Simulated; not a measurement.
Run report: CH₅AlBO (charge +1), single-point calculation

CH₅AlBO, charge +1, computed with RKS r2SCAN-D4/def2-TZVPP.

The geometry comes from this level: PBE0-D4/def2-TZVP.

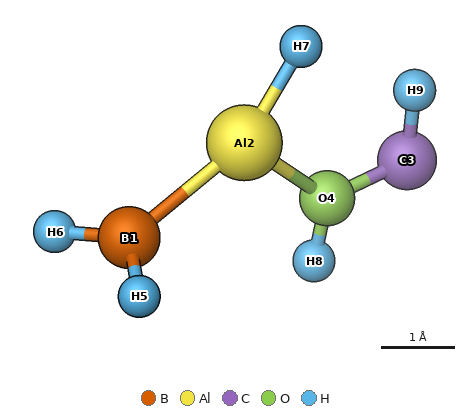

The structure as given in the input (ball-and-stick view, seen at a tilt; atoms are numbered from 1 in the order of the input). Sticks mark near contacts. Bond lengths as drawn: Al–B 2.13 Å, Al–H 1.56 Å, Al–O 1.99 Å, B–H 1.19 Å, C–H 1.11 Å, C–O 1.36 Å and H–O 0.97 Å.

## Summary

```json
{"quantity": "outcome", "value": "converged"}
{"quantity": "total energy", "value": "−10425.4452 eV"}
{"quantity": "mean-field energy", "value": "−10425.4172 eV"}
{"quantity": "dispersion energy", "value": "−0.0280 eV"}
{"quantity": "SCF solution under orbital rotations", "value": "stable"}
{"quantity": "hardware", "value": "2 threads of Intel Xeon @ 2.50GHz, 11 GiB of memory available, shared host"}
{"quantity": "wall time", "value": "5.5 s (CPU time 9.5 s)"}
{"quantity": "peak memory", "value": "0.24 GiB"}
```

## Input
```yaml
crystal:
  periodic: [false, false, false]
  atoms:
    - {symbol: B, position_ang: [-0.315534, 2.121293, 0.479182]}
    - {symbol: Al, position_ang: [-0.099477, 0.391910, -0.739569]}
    - {symbol: C, position_ang: [0.401350, -2.515699, -0.023843]}
    - {symbol: O, position_ang: [0.215437, -1.231104, 0.374027]}
    - {symbol: H, position_ang: [0.640831, 2.771405, 0.763559]}
    - {symbol: H, position_ang: [-1.393266, 2.440600, 0.872510]}
    - {symbol: H, position_ang: [-0.057332, -0.306690, -2.138213]}
    - {symbol: H, position_ang: [0.257214, -1.192420, 1.346875]}
    - {symbol: H, position_ang: [0.333810, -2.434220, -1.129279]}
basis:
  gaussian: {orbitals: def2-TZVPP}
total_charge: 1
hamiltonian: {xc: r2scan, dispersion: d4}
```

Launch command:
```bash
dft run in.yaml --threads 2 --pin off --events-out ev --progress --plain --max-ram 4352MiB
```

## What the program printed
```
Functional definition: r2SCAN
  name "r2SCAN"
  cite "Furness, Kaplan, Ning, Perdew & Sun, J. Phys. Chem. Lett. 11, 8208 (2020) doi:10.1021/acs.jpclett.0c02405"
  cite "Furness, Kaplan, Ning, Perdew & Sun, J. Phys. Chem. Lett. 11, 9248 (2020) doi:10.1021/acs.jpclett.0c03077"
  parent r2scan
  parameter k0 = 0.174
  parameter k1 = 0.065
  parameter a1 = 4.9479
  exchange = r2scan_x(k0 = k0, k1 = k1, a1 = a1)
  correlation = r2scan_c
1064 factors; their error is unknown
mean field evaluation 1: about -10415.4625 eV, gradient 7.4e1 eV
mean field evaluation 2: about -10393.7345 eV, gradient 1.3e2 eV
mean field evaluation 4: about -10425.2901 eV, gradient 7.4e0 eV
mean field evaluation 8: about -10425.4402 eV, gradient 1.8e-1 eV
mean field evaluation 16: about -10425.4172 eV, gradient 1.4e-4 eV
mean field -10425.41721960 eV, -383.1270162185 hartree, gradient 3.8e-5 eV, S^2 0.000000; 0 other end points of the search recorded, 0 dependent functions left out
reference -10425.41723489 eV, -383.1270167807 hartree; 18, 18 occupied and 187, 187 virtual orbitals, 1064 factors
Total energy: -10425.44524837 eV, -383.1280462569 hartree
```
